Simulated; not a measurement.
# Zr: vibrational heat capacity

Zirconium (Zr) in the hexagonal space group P6₃/mmc; a = 3.232 Å and c = 5.179 Å. The phonons behind the curve were computed with PBE from force constants that density-functional perturbation theory gave on 3 × 3 × 2 wavevectors (a plane-wave cutoff of 789 eV and 12 × 12 × 6 k-points).

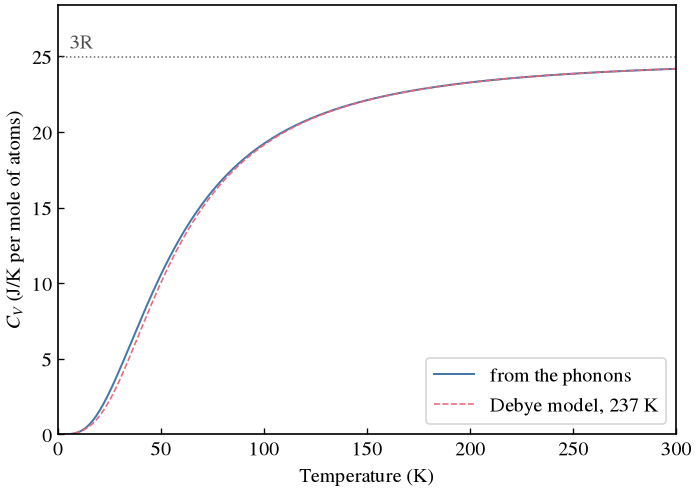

At 300 K the heat capacity is 24.2 J/K per mole of atoms, 97 % of the classical 3R = 24.9. It passes half of the classical value at 57 K. The highest phonon frequency is 196 cm⁻¹, which corresponds to 281 K: far below that temperature the stiffest modes are hardly excited. The dashed line is a Debye model with 237 K, taken from the second moment of the spectrum. It departs most near 34 K, where it is 0.7 J/K lower than the sum over the computed modes. All of this is harmonic, at constant volume.

Run time: 2.3 min on 16 threads of Arm Neoverse V2, shared host (DFPT phonons and electron-phonon coupling, PBE, Zr, 2 atoms, k-mesh 12×12×6, cutoff 789.1 eV, q-mesh 3×3×2).
